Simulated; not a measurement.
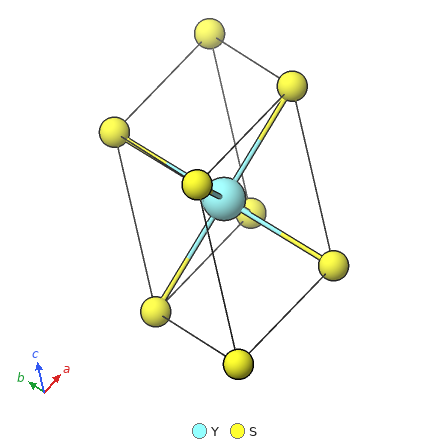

System: YS, space group Fm-3m (No. 225). The picture shows the cell.

Structure:
```yaml
crystal:
  lattice:
    - [0.00000, 2.74365, 2.74365]
    - [2.74365, 0.00000, 2.74365]
    - [2.74365, 2.74365, 0.00000]
  atoms:
    - { symbol: Y, position: [0.50000, 0.50000, 0.50000] }
    - { symbol: S, position: [0.00000, 0.00000, 0.00000] }
```

Method: biaxial strain in the xy plane and strain along z of a crystal, fractional coordinates fixed, by plane-wave density functional theory with PAW datasets, free energies less that of the undisturbed cell, pressure positive in compression. Level: PBEsol, no spin polarisation.

wave cutoff 420 eV; k mesh 16×16×16; occupations Gaussian; smearing width 0.15 eV; k shift (0, 0, 0) (mesh steps); start as given.

Describe the result: the map of the energy change and pressure over strain zz and strain xx = yy. The grid: strain zz −0.03, −0.015, 0, 0.015, 0.03 ; strain xx = yy −0.03, −0.015, 0, 0.015, 0.03.

At the origin the energy is lower than all eight neighbouring grid points, so a minimum lies at or close to the given structure. The energy change is least, 0.00 meV/atom, at strain zz of 0 and strain xx = yy of 0, and largest, 63.82 meV/atom, at strain zz of 0.03 and strain xx = yy of 0.03. Near the origin the softest direction lies along strain zz, turned by about 10° so that strain xx = yy takes the opposite sign; the curvature across the valley is 2.3 times that along it. The pressure is least, −8.56 GPa, at strain zz of 0.03 and strain xx = yy of 0.03, and largest, 9.29 GPa, at strain zz of −0.03 and strain xx = yy of −0.03.

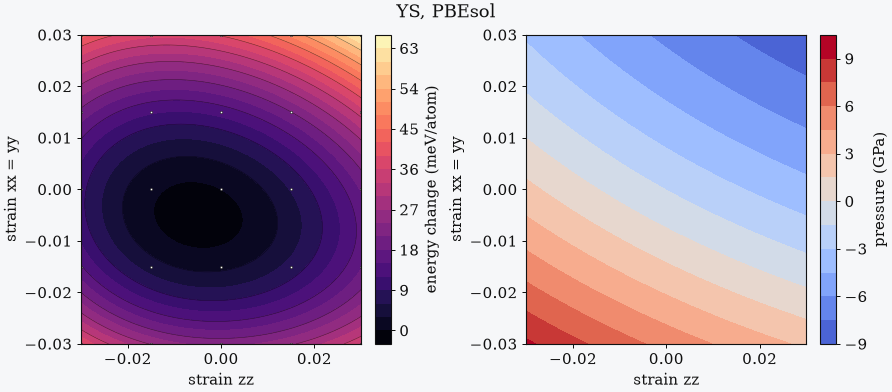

Caveats: no spin polarisation, a magnetic state may lie lower; reference crystal is not relaxed.

Time and hardware: 25 of the runs behind this (PBEsol single point; inputs of 2 atoms) took 4 to 15 s of wall time each (median 9.2 s), on one thread of Arm Neoverse V1. Launch command: `dft run input.yaml --threads 1 --pin off --max-ram 2560MiB --backend cpu --events-out ev --progress --plain --runs-dir out`. The hosts were shared, and the program was a development build.
